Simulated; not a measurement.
# Elastic-constant calculation, with input and output: Ag

Ag (Fm-3m, 1 atom in the cell), computed with DFT, PBEsol, PAW with the program's default frozen-core files, scalar-relativistic; elastic constants from stresses of strained cells, no spin polarisation.

The structure derives from an entry of the Crystallography Open Database. It belongs to a series of runs on one base structure; here: at 5 GPa, PAW files. Figures and captions count atoms from 1; the log counts them from 0 in places.

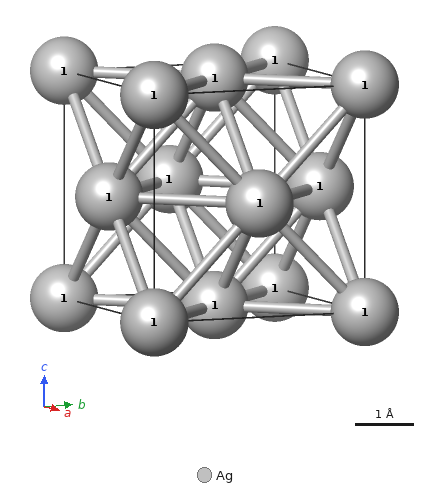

**Figure 1.** The structure as given in the input (ball-and-stick view of the cell 4 times as large as that of the calculation, set on its symmetry axes, seen slightly off an axis; atoms are numbered from 1 in the order of the input). Near neighbours in the crystal (not all of them lie inside the picture): Ag has 12 Ag at 2.83 Å.

The input:
```yaml
crystal:
  lattice:
    - [0.0, 2.00161732072, 2.00161732072]
    - [2.00161732072, 0.0, 2.00161732072]
    - [2.00161732072, 2.00161732072, 0.0]
  atoms:
    - { symbol: Ag, position: [0.0, 0.0, 0.0] }
kpoints:
  mp_grid: { grid: [24, 24, 24] }
scf:
  occupations: { method: fermi_dirac, width: 0.1 }
hamiltonian:
  xc: pbesol
  pseudopotentials: { kind: paw }
elastic:
  mode: relaxed_ion
  stencil: four_point
  amplitude: 0.008
```

Run on 1 thread of Arm Neoverse V2, 24 GiB of memory available, shared host.

Launch command:
```bash
dft run input.yaml --threads 1 --pin off --max-ram 2560MiB --backend cpu --events-out ev --progress --plain --runs-dir out
```

What the program printed:
```
Engine: dft, aarch64-unknown-linux-gnu
Pseudopotentials: kind: paw
Pseudopotential: Ag, paw, valence charge 19, recommended cutoff 420 eV (normal), Ag.paw
Functional definition: PBEsol
  exchange = pbesol_x
  correlation = pbesol_c
Crystal: 1 atoms, lattice volume = 16.039 Å³
Basis set: ecut = 420 eV, 331 PW (Γ), exchange–correlation on 40×40×40 points (8 copies of the dense FFT grid, shifted against one another)
Bands: 14, of which v1, the nominal top of the filled ones, is band 10 counted from 1 (9 counted from 0)
Symmetry: 48 space group operations
Space group: Fm-3m (ITA 225), of the structure as read, at distance tolerance 2.5e-5 Å
k-points: 413 of 13824
Non-local potential: Ag, projectors of the file, l = 0: 3, l = 1: 2, l = 2: 2, l = 3: 1
PAW form: soft (Blöchl's): semilocal exchange-correlation on the pseudo side does not see the compensation charge
PAW frozen core: Ag, regenerated for the run's functional, and the local potential with it (the file was generated under x = pbe(κ = 0.804, μ = 0.2195149727645171), c = pbe(β = 0.06672455060314922))
PAW one-centre angular grid: Ag, 590 points (default); XC on 64 Gauss nodes
Initial density: superposition of atomic densities (neutral atoms: chi_scale 0, normalization atom), corrected by the library's trained network
Initial wavefunctions: pseudopotential atomic-orbital guess
Functional: x = pbesol(κ = 0.804, μ = 0.12345679012345678), c = pbesol(β = 0.046)
SCF iter   1: F=—  HF=-7522.248596 eV  |F-HF|=—  |Δ(HF+E_count)|=         —  Δρ=1.02e-2  dr2=1.51e-2  ethr=1.77e-3  ⟨swp⟩=4.5  Hψ=28724  notcnv=0
preconditioner: auto → none  [metal: Δε(μ)=0.081 eV  Ē_g=16.729 eV  σ=0.100 eV  W_gap=0.20  n_scr=8 (ndim 8)  ℏωp=30.8 eV  f_vac=0.000  D(μ)=0.21/eV (n_scr^D=0)  sad-step TF]
SCF iter   2: F=—  HF=-7522.244169 eV  |F-HF|=—  |Δ(HF+E_count)|=   4.43e-3  Δρ=2.98e-3  dr2=1.35e-3  ethr=7.94e-5  ⟨swp⟩=1.5  Hψ=9766  notcnv=0
SCF iter   3: F=—  HF=-7522.243771 eV  |F-HF|=—  |Δ(HF+E_count)|=   3.97e-4  Δρ=8.94e-4  dr2=4.06e-5  ethr=7.10e-6  ⟨swp⟩=2.1  Hψ=7665  notcnv=0
SCF iter   4: F=—  HF=-7522.243769 eV  |F-HF|=—  |Δ(HF+E_count)|=   2.57e-6  Δρ=1.19e-4  dr2=6.82e-7  ethr=2.13e-7  ⟨swp⟩=2.0  Hψ=9587  notcnv=0
SCF iter   5: F=—  HF=-7522.243770 eV  |F-HF|=—  |Δ(HF+E_count)|=   1.59e-6  Δρ=1.38e-5  dr2=2.15e-8  ethr=3.59e-9  ⟨swp⟩=2.3  Hψ=9557  notcnv=0
SCF iter   6: F=—  HF=-7522.243770 eV  |F-HF|=—  |Δ(HF+E_count)|=   3.68e-9  Δρ=4.44e-7  dr2=2.05e-11  ethr=1.13e-10  ⟨swp⟩=2.5  Hψ=8818  notcnv=0
SCF iter   7: F=-7522.243770 eV  HF=-7522.243770 eV  |F-HF|=1.82e-12  |Δ(HF+E_count)|=  1.09e-11  Δρ=1.61e-8  dr2=1.99e-14  ethr=1.00e-12  ⟨swp⟩=3.5  Hψ=22965  notcnv=0
SCF 1 converged in 7 iterations: F = -7522.243770 eV  dr2 = 1.99e-14
  greatest PAW one-centre occupation: 1.001 electrons in one spin orbital (limit 2), on the Ag atom at site 0 (counted from 0), in its partial waves of l = 0
Crystal: 1 atoms, lattice volume = 15.782 Å³
Basis set: ecut = 420 eV, 323 PW (Γ), exchange–correlation on 40×40×40 points (8 copies of the dense FFT grid, shifted against one another)
Symmetry: 16 space group operations
k-points: 1063 of 13824
Initial density: handed on by an earlier stage of this run
Initial wavefunctions: those handed on with the density
iter 1 solved again at ethr=3.39e-6 eV; its pass at ethr=3.10e-3 eV (dr2=6.44e-4 eV) is discarded
SCF iter   1: F=—  HF=-7522.233546 eV  |F-HF|=—  |Δ(HF+E_count)|=         —  Δρ=1.78e-3  dr2=5.09e-4  ethr=3.39e-6  ⟨swp⟩=1.9  Hψ=98134  notcnv=0  defer=130
preconditioner: auto → none  [metal: Δε(μ)=0.021 eV  Ē_g=16.970 eV  σ=0.100 eV  W_gap=0.05  n_scr=8 (ndim 8)  ℏωp=31.0 eV  f_vac=0.000  D(μ)=0.21/eV (n_scr^D=0)]
SCF iter   2: F=—  HF=-7522.233422 eV  |F-HF|=—  |Δ(HF+E_count)|=   1.24e-4  Δρ=1.00e-3  dr2=7.95e-5  ethr=2.68e-6  ⟨swp⟩=2.0  Hψ=20514  notcnv=0  defer=130
SCF iter   3: F=—  HF=-7522.233394 eV  |F-HF|=—  |Δ(HF+E_count)|=   2.74e-5  Δρ=3.22e-4  dr2=7.74e-6  ethr=4.18e-7  ⟨swp⟩=2.4  Hψ=22367  notcnv=0  defer=130
SCF iter   4: F=—  HF=-7522.233393 eV  |F-HF|=—  |Δ(HF+E_count)|=   1.22e-6  Δρ=3.50e-5  dr2=5.94e-8  ethr=4.07e-8  ⟨swp⟩=1.7  Hψ=20881  notcnv=0  defer=130
SCF iter   5: F=—  HF=-7522.233391 eV  |F-HF|=—  |Δ(HF+E_count)|=   1.67e-6  Δρ=3.01e-6  dr2=5.58e-10  ethr=3.13e-10  ⟨swp⟩=2.2  Hψ=24743  notcnv=0  defer=130
SCF iter   6: F=—  HF=-7522.233391 eV  |F-HF|=—  |Δ(HF+E_count)|=  1.18e-10  Δρ=1.92e-7  dr2=2.91e-12  ethr=2.93e-12  ⟨swp⟩=2.1  Hψ=25007  notcnv=0  defer=130
SCF iter   7: F=-7522.233391 eV  HF=-7522.233391 eV  |F-HF|=1.82e-12  |Δ(HF+E_count)|=    0.00e0  Δρ=1.01e-8  dr2=9.59e-15  ethr=1.00e-12  ⟨swp⟩=4.0  Hψ=49571  notcnv=0
SCF 2 converged in 7 iterations: F = -7522.233391 eV  dr2 = 9.59e-15
Crystal: 1 atoms, lattice volume = 16.295 Å³
iter 1 solved again at ethr=1.56e-9 eV; its pass at ethr=3.10e-3 eV (dr2=2.97e-7 eV) is discarded
SCF iter   1: F=—  HF=-7522.249552 eV  |F-HF|=—  |Δ(HF+E_count)|=         —  Δρ=8.47e-5  dr2=3.35e-7  ethr=1.56e-9  ⟨swp⟩=2.2  Hψ=95622  notcnv=0  defer=2
preconditioner: auto → none  [metal: Δε(μ)=0.022 eV  Ē_g=16.649 eV  σ=0.100 eV  W_gap=0.05  n_scr=8 (ndim 8)  ℏωp=30.5 eV  f_vac=0.000  D(μ)=0.22/eV (n_scr^D=0)]
SCF iter   2: F=—  HF=-7522.249552 eV  |F-HF|=—  |Δ(HF+E_count)|=   3.99e-7  Δρ=4.01e-5  dr2=6.36e-8  ethr=1.56e-9  ⟨swp⟩=1.0  Hψ=14715  notcnv=0  defer=2
SCF iter   3: F=—  HF=-7522.249553 eV  |F-HF|=—  |Δ(HF+E_count)|=   1.01e-7  Δρ=1.00e-5  dr2=1.10e-8  ethr=3.35e-10  ⟨swp⟩=2.5  Hψ=20935  notcnv=0  defer=2
SCF iter   4: F=—  HF=-7522.249553 eV  |F-HF|=—  |Δ(HF+E_count)|=   2.55e-9  Δρ=2.66e-6  dr2=1.47e-10  ethr=5.80e-11  ⟨swp⟩=2.2  Hψ=21188  notcnv=0  defer=2
SCF iter   5: F=—  HF=-7522.249553 eV  |F-HF|=—  |Δ(HF+E_count)|=  4.67e-10  Δρ=1.68e-7  dr2=1.33e-12  ethr=7.74e-13 (applied; sched 1.00e-12)  ⟨swp⟩=2.3  Hψ=24753  notcnv=0  defer=12
SCF iter   6: F=-7522.249553 eV  HF=-7522.249553 eV  |F-HF|=4.55e-12  |Δ(HF+E_count)|=  2.73e-12  Δρ=1.87e-8  dr2=3.14e-14  ethr=1.00e-12  ⟨swp⟩=4.0  Hψ=48591  notcnv=0
SCF 3 converged in 6 iterations: F = -7522.249553 eV  dr2 = 3.14e-14
Crystal: 1 atoms, lattice volume = 16.167 Å³
SCF iter   1: F=—  HF=-7522.247209 eV  |F-HF|=—  |Δ(HF+E_count)|=         —  Δρ=1.97e-5  dr2=1.35e-9  ethr=1.00e-12  ⟨swp⟩=8.6  Hψ=114176  notcnv=0  defer=1
preconditioner: auto → none  [metal: Δε(μ)=0.010 eV  Ē_g=16.730 eV  σ=0.100 eV  W_gap=0.02  n_scr=8 (ndim 8)  ℏωp=30.6 eV  f_vac=0.000  D(μ)=0.21/eV (n_scr^D=0)]
SCF iter   2: F=—  HF=-7522.247209 eV  |F-HF|=—  |Δ(HF+E_count)|=   3.17e-8  Δρ=9.84e-6  dr2=3.32e-10  ethr=1.00e-12  ⟨swp⟩=1.8  Hψ=27451  notcnv=0  defer=1
SCF iter   3: F=—  HF=-7522.247209 eV  |F-HF|=—  |Δ(HF+E_count)|=   1.06e-8  Δρ=7.87e-7  dr2=7.00e-11  ethr=1.00e-12  ⟨swp⟩=2.3  Hψ=20390  notcnv=0  defer=1
SCF iter   4: F=-7522.247209 eV  HF=-7522.247209 eV  |F-HF|=9.09e-13  |Δ(HF+E_count)|=  1.00e-11  Δρ=3.94e-8  dr2=6.75e-14  ethr=1.00e-12  ⟨swp⟩=3.4  Hψ=60277  notcnv=0
SCF 4 converged in 4 iterations: F = -7522.247209 eV  dr2 = 6.75e-14
Crystal: 1 atoms, lattice volume = 15.911 Å³
SCF iter   1: F=—  HF=-7522.239182 eV  |F-HF|=—  |Δ(HF+E_count)|=         —  Δρ=7.55e-6  dr2=2.37e-10  ethr=1.00e-12  ⟨swp⟩=8.5  Hψ=113568  notcnv=0
preconditioner: auto → none  [metal: Δε(μ)=0.010 eV  Ē_g=16.896 eV  σ=0.100 eV  W_gap=0.02  n_scr=8 (ndim 8)  ℏωp=30.9 eV  f_vac=0.000  D(μ)=0.21/eV (n_scr^D=0)]
SCF iter   2: F=—  HF=-7522.239182 eV  |F-HF|=—  |Δ(HF+E_count)|=   4.86e-9  Δρ=3.77e-6  dr2=5.54e-11  ethr=1.00e-12  ⟨swp⟩=1.0  Hψ=23392  notcnv=0
SCF iter   3: F=—  HF=-7522.239182 eV  |F-HF|=—  |Δ(HF+E_count)|=   1.60e-9  Δρ=6.25e-7  dr2=2.26e-11  ethr=2.92e-13 (applied; sched 1.00e-12)  ⟨swp⟩=2.4  Hψ=21621  notcnv=0  defer=148
SCF iter   4: F=-7522.239182 eV  HF=-7522.239182 eV  |F-HF|=9.09e-13  |Δ(HF+E_count)|=  1.73e-11  Δρ=5.07e-8  dr2=5.05e-14  ethr=1.00e-12  ⟨swp⟩=3.1  Hψ=59151  notcnv=0
SCF 5 converged in 4 iterations: F = -7522.239182 eV  dr2 = 5.05e-14
Crystal: 1 atoms, lattice volume = 16.038 Å³
Symmetry: 8 space group operations
k-points: 1963 of 13824
iter 1 solved again at ethr=6.57e-8 eV; its pass at ethr=3.10e-3 eV (dr2=1.25e-5 eV) is discarded
SCF iter   1: F=—  HF=-7522.242834 eV  |F-HF|=—  |Δ(HF+E_count)|=         —  Δρ=5.12e-4  dr2=1.23e-5  ethr=6.57e-8  ⟨swp⟩=2.2  Hψ=194261  notcnv=0  defer=179
preconditioner: auto → none  [metal: Δε(μ)=0.005 eV  Ē_g=16.815 eV  σ=0.100 eV  W_gap=0.01  n_scr=8 (ndim 8)  ℏωp=30.8 eV  f_vac=0.000  D(μ)=0.21/eV (n_scr^D=0)]
SCF iter   2: F=—  HF=-7522.242836 eV  |F-HF|=—  |Δ(HF+E_count)|=   1.82e-6  Δρ=2.45e-4  dr2=2.67e-6  ethr=6.45e-8  ⟨swp⟩=1.0  Hψ=27182  notcnv=0  defer=179
SCF iter   3: F=—  HF=-7522.242834 eV  |F-HF|=—  |Δ(HF+E_count)|=   2.08e-6  Δρ=1.59e-5  dr2=1.76e-8  ethr=1.41e-8  ⟨swp⟩=2.0  Hψ=42712  notcnv=0  defer=179
SCF iter   4: F=—  HF=-7522.242830 eV  |F-HF|=—  |Δ(HF+E_count)|=   3.14e-6  Δρ=1.25e-5  dr2=2.05e-8  ethr=9.29e-11  ⟨swp⟩=2.0  Hψ=45784  notcnv=0  defer=179
SCF iter   5: F=—  HF=-7522.242830 eV  |F-HF|=—  |Δ(HF+E_count)|=   6.41e-9  Δρ=3.95e-7  dr2=9.59e-12  ethr=9.29e-11  ⟨swp⟩=2.1  Hψ=38105  notcnv=0  defer=179
SCF iter   6: F=-7522.242830 eV  HF=-7522.242830 eV  |F-HF|=9.09e-13  |Δ(HF+E_count)|=  4.55e-12  Δρ=4.10e-8  dr2=8.72e-14  ethr=1.00e-12  ⟨swp⟩=3.1  Hψ=109414  notcnv=0
SCF 6 converged in 6 iterations: F = -7522.242830 eV  dr2 = 8.72e-14
iter 1 solved again at ethr=1.10e-10 eV; its pass at ethr=3.10e-3 eV (dr2=2.08e-8 eV) is discarded
SCF iter   1: F=—  HF=-7522.242830 eV  |F-HF|=—  |Δ(HF+E_count)|=         —  Δρ=2.59e-5  dr2=1.37e-8  ethr=1.10e-10  ⟨swp⟩=3.3  Hψ=183581  notcnv=0  defer=1
preconditioner: auto → none  [metal: Δε(μ)=0.002 eV  Ē_g=16.813 eV  σ=0.100 eV  W_gap=0.00  n_scr=8 (ndim 8)  ℏωp=30.8 eV  f_vac=0.000  D(μ)=0.21/eV (n_scr^D=0)]
SCF iter   2: F=—  HF=-7522.242830 eV  |F-HF|=—  |Δ(HF+E_count)|=   1.75e-7  Δρ=1.28e-5  dr2=3.20e-9  ethr=7.21e-11  ⟨swp⟩=1.0  Hψ=27226  notcnv=0  defer=1
SCF iter   3: F=—  HF=-7522.242830 eV  |F-HF|=—  |Δ(HF+E_count)|=   1.08e-8  Δρ=3.84e-6  dr2=1.75e-9  ethr=1.68e-11  ⟨swp⟩=2.1  Hψ=38397  notcnv=0  defer=1
SCF iter   4: F=—  HF=-7522.242830 eV  |F-HF|=—  |Δ(HF+E_count)|=  4.06e-10  Δρ=1.99e-7  dr2=2.49e-12  ethr=9.19e-12  ⟨swp⟩=2.3  Hψ=40806  notcnv=0  defer=1
SCF iter   5: F=-7522.242830 eV  HF=-7522.242830 eV  |F-HF|=1.82e-12  |Δ(HF+E_count)|=    0.00e0  Δρ=3.05e-8  dr2=5.28e-14  ethr=1.00e-12  ⟨swp⟩=2.5  Hψ=99693  notcnv=0
SCF 7 converged in 5 iterations: F = -7522.242830 eV  dr2 = 5.28e-14
SCF iter   1: F=—  HF=-7522.243535 eV  |F-HF|=—  |Δ(HF+E_count)|=         —  Δρ=1.34e-5  dr2=9.65e-10  ethr=1.00e-12  ⟨swp⟩=8.8  Hψ=207524  notcnv=0  defer=1
preconditioner: auto → none  [metal: Δε(μ)=0.007 eV  Ē_g=16.811 eV  σ=0.100 eV  W_gap=0.02  n_scr=8 (ndim 8)  ℏωp=30.8 eV  f_vac=0.000  D(μ)=0.21/eV (n_scr^D=0)]
SCF iter   2: F=—  HF=-7522.243535 eV  |F-HF|=—  |Δ(HF+E_count)|=   1.35e-8  Δρ=6.68e-6  dr2=1.94e-10  ethr=1.00e-12  ⟨swp⟩=2.0  Hψ=59665  notcnv=0  defer=1
SCF iter   3: F=—  HF=-7522.243535 eV  |F-HF|=—  |Δ(HF+E_count)|=   4.53e-9  Δρ=4.47e-7  dr2=1.04e-12  ethr=1.00e-12  ⟨swp⟩=1.0  Hψ=27189  notcnv=0  defer=1
SCF iter   4: F=—  HF=-7522.243535 eV  |F-HF|=—  |Δ(HF+E_count)|=  1.82e-11  Δρ=8.01e-8  dr2=8.05e-13  ethr=1.00e-12  ⟨swp⟩=4.0  Hψ=87965  notcnv=0
SCF iter   5: F=-7522.243535 eV  HF=-7522.243535 eV  |F-HF|=1.82e-12  |Δ(HF+E_count)|=  9.09e-13  Δρ=4.23e-9  dr2=4.38e-16  ethr=1.00e-12  ⟨swp⟩=2.4  Hψ=91274  notcnv=0
SCF 8 converged in 5 iterations: F = -7522.243535 eV  dr2 = 4.38e-16
SCF iter   1: F=—  HF=-7522.243535 eV  |F-HF|=—  |Δ(HF+E_count)|=         —  Δρ=1.34e-5  dr2=9.67e-10  ethr=1.00e-12  ⟨swp⟩=8.7  Hψ=213349  notcnv=0  defer=1
SCF iter   2: F=—  HF=-7522.243535 eV  |F-HF|=—  |Δ(HF+E_count)|=   1.35e-8  Δρ=6.68e-6  dr2=1.95e-10  ethr=1.00e-12  ⟨swp⟩=2.0  Hψ=59716  notcnv=0  defer=1
SCF iter   3: F=—  HF=-7522.243535 eV  |F-HF|=—  |Δ(HF+E_count)|=   4.53e-9  Δρ=4.48e-7  dr2=9.21e-13  ethr=1.00e-12  ⟨swp⟩=1.0  Hψ=27189  notcnv=0  defer=1
SCF iter   4: F=—  HF=-7522.243535 eV  |F-HF|=—  |Δ(HF+E_count)|=  1.91e-11  Δρ=6.50e-8  dr2=5.37e-13  ethr=1.00e-12  ⟨swp⟩=4.0  Hψ=84605  notcnv=0
SCF iter   5: F=-7522.243535 eV  HF=-7522.243535 eV  |F-HF|=9.09e-13  |Δ(HF+E_count)|=  9.09e-13  Δρ=4.26e-9  dr2=4.30e-16  ethr=1.00e-12  ⟨swp⟩=2.3  Hψ=89648  notcnv=0
SCF 9 converged in 5 iterations: F = -7522.243535 eV  dr2 = 4.30e-16
SCF converged after 7 iterations
Free energy (F): -7522.243770 eV
Harris-Foulkes:  -7522.243770 eV  (|F-HF|=1.82e-12)
Internal energy: -7522.236525 eV  (E = F + TS)
E sigma→0 (E₀):  -7522.240148 eV
Entropy (-TS):   -0.007245 eV (-7.245 meV/atom)
Fermi energy:    18.635937 eV
--- Per-component energies (eV) ---
  E_band       = -212.912860
  E_kinetic    = 528.099502
  E_local      = -2097.856649  (includes V_loc(G=0)·N_el)
  E_nonlocal   = 82.268393
  E_hartree    = 960.239068
  E_xc         = -184.226037
  E_vxc        = -235.100890  (∫ρ·V_xc dr)
  E_paw        = -3834.320985  (= ΣΔE_a)
  E_vpaw       = -410.801626  (= ΣTr[D̂ρ^β])
  E_aug_tail   = 0.000281  (compensation charges beyond the density's cutoff)
  E_ewald      = -2976.762838
  E_core_change = 0.322739  (= ΣΔE_core)
  E_smearing   = -0.007245  (= −TS)
  E_closure    = -0.000000  (closes the sum)
  Σ components = -7522.243770   (vs F -7522.243770, Δ=0.00e0)
--- Forces (eV/Å), atoms counted from 1 ---
  atom   1  Ag    -0.00000000     0.00000000    -0.00000000
  max |Σ_I F_I| component: 1.40e-31 eV/Å
--- Stress (GPa, compression-positive) ---
        4.999594      -0.000000       0.000000
       -0.000000       4.999594      -0.000000
       -0.000000      -0.000000       4.999594
  P = ⅓ Tr σ = 4.9996 GPa (49.996 kbar)
--- Band table (eV; the first three rows and the last of 413) ---
  k-point 0: bands = ["-73.4130", "-36.8032", "-36.8032", "-36.8032", "10.2963", "13.6188", "13.6188", "13.6188", "14.7902", "14.7902", "34.5381", "38.4688", "38.4688", "38.4688"]
  k-point 1: bands = ["-73.4126", "-36.8068", "-36.8038", "-36.8038", "10.3539", "13.6036", "13.6360", "13.6360", "14.7831", "14.7831", "34.5678", "37.9864", "38.5070", "38.5070"]
  k-point 2: bands = ["-73.4114", "-36.8174", "-36.8053", "-36.8053", "10.5235", "13.5632", "13.6839", "13.6839", "14.7655", "14.7655", "34.6056", "36.9177", "38.6141", "38.6141"]
  k-point 412: bands = ["-73.3819", "-36.9433", "-36.9433", "-36.8847", "12.5969", "13.2878", "13.2878", "14.7823", "15.9180", "24.7694", "24.7694", "25.9740", "27.1299", "41.6571"]
--- Elastic constants: 2 strain directions × 4 members + reference (group order 48) ---
  dense FFT box of the reference and of every strained cell: 20×20×20
  strains applied: 11, 23; error gains: componentwise 1.00 (the most a stress slope's error grows in a printed constant), spectral 1.73 (1 for all six strains in a standard setting)
  C = ∂σ_k/∂η_j (tension-positive GPa; Voigt order 11 22 33 23 13 12):
       179.391    130.563    130.563      0.000     -0.000      0.000
       130.563    179.391    130.563     -0.000     -0.000      0.000
       130.563    130.563    179.391      0.000      0.000     -0.000
         0.000      0.000     -0.000     71.063      0.000     -0.000
         0.000     -0.000      0.000     -0.000     71.063      0.000
         0.000     -0.000     -0.000     -0.000     -0.000     71.063
  reference stress σ⁰ (GPa):     -5.000     -5.000     -5.000      0.000     -0.000      0.000
  C* (energy form; C + prestress term) asymmetry max|C*_kj − C*_jk| = 8.527e-14 GPa — a small one proves nothing (zero by symmetry where the batch's group is 432, −43m or m−3m); a large one is finite-difference/SCF noise where every solve meets its electron count
  moduli (Voigt/Reuss/Hill, GPa): K = 146.84/146.84/146.84   G = 52.40/40.28/46.34   E = 125.79   ν = 0.357
  mechanically stable: yes (min eigenvalue of sym C = 48.83 GPa)
  strain η (Voigt 11):  stress-route row diagonal C_11 = 179.39 GPa, energy-path curvature d²(F+E_count+ΔE)/dδ²/Ω₀ = 179.40 GPa
    cells at ±δ against ±2δ: C31 130.66 and 130.95 GPa, apart by 0.16 % of the column's largest entry
         δ    σ_11 (GPa)             F (eV)   n_scf  n_hpsi   n_pw
    -1.600e-2      -8.0036       -7522.2333913       7  273967    327   relax 0 steps, max|allowed force component| 0.00e0 eV/Å
    -8.000e-3      -6.4682       -7522.2391821       4  230484    331   relax 0 steps, max|allowed force component| 0.00e0 eV/Å
     8.000e-3      -3.5979       -7522.2472087       4  235042    332   relax 0 steps, max|allowed force component| 0.00e0 eV/Å
     1.600e-2      -2.2627       -7522.2495526       6  238556    332   relax 0 steps, max|allowed force component| 0.00e0 eV/Å
  strain η (Voigt 23):  stress-route row diagonal C_44 = 71.06 GPa, energy-path curvature d²(F+E_count+ΔE)/dδ²/Ω₀ = 73.57 GPa
    cells at ±δ against ±2δ: C44 70.96 and 70.64 GPa, apart by 0.45 % of the column's largest entry
         δ    σ_23 (GPa)             F (eV)   n_scf  n_hpsi   n_pw
    -1.600e-2      -1.1302       -7522.2428304       6  481002    331   relax 0 steps, max|allowed force component| 0.00e0 eV/Å
    -8.000e-3      -0.5677       -7522.2435348       5  498059    331   relax 0 steps, max|allowed force component| 0.00e0 eV/Å
     8.000e-3       0.5677       -7522.2435348       5  497167    331   relax 0 steps, max|allowed force component| 0.00e0 eV/Å
     1.600e-2       1.1302       -7522.2428304       5  413259    331   relax 0 steps, max|allowed force component| 0.00e0 eV/Å
```

File elastic.tsv:
```
# convention: tension-positive GPa; Voigt order 11 22 33 23 13 12; engineering shear strains; stresses and constants hold the Pulay correction, whose part of sigma0, of c and of each member's stress the lines and columns named pulay_correction_..._gpa give (of
# sigma0_gpa = -4.9995940214e0 -4.9995940214e0 -4.9995940214e0 1.3896667098e-16 -3.4741667746e-17 1.0422500324e-16
# pulay_correction_sigma0_gpa = -4.8135868798e-2 -4.8135868798e-2 -4.8135868798e-2 -0.0000000000e0 2.2618273272e-20 -5.6545683180e-20
# c_energy_asymmetry_gpa = 8.5265128291e-14
# group_order = 48
# error_gain_componentwise = 1.0000000000e0	error_gain_spectral = 1.7320508076e0
# k_voigt_gpa = 1.4683927306e2	k_reuss_gpa = 1.4683927306e2	k_hill_gpa = 1.4683927306e2
# g_voigt_gpa = 5.2403596250e1	g_reuss_gpa = 4.0278183789e1	g_hill_gpa = 4.6340890019e1
# youngs_gpa = 1.2579001315e2	poisson = 3.5722482988e-1
# min_eigenvalue_gpa = 4.8827592837e1	stable = true
# k	c_k1_gpa	c_k2_gpa	c_k3_gpa	c_k4_gpa	c_k5_gpa	c_k6_gpa	c_energy_k1_gpa	c_energy_k2_gpa	c_energy_k3_gpa	c_energy_k4_gpa	c_energy_k5_gpa	c_energy_k6_gpa	pulay_correction_c_k1_gpa	pulay_correction_c_k2_gpa	pulay_correction_c_k3_gpa	pulay_correction_c_k4_gpa	pu
```

Results in brief:

- outcome: converged
- space group (tolerance 0.01 Å): Fm-3m (225)
- electrons treated: 19
- free energy: −7522.2438 eV
- Fermi energy: 18.636 eV
- pressure: 5.00 GPa
- largest force (length of the vector): under 0.001 eV/Å
- wall time: 2.1 min
- peak memory: 0.68 GiB
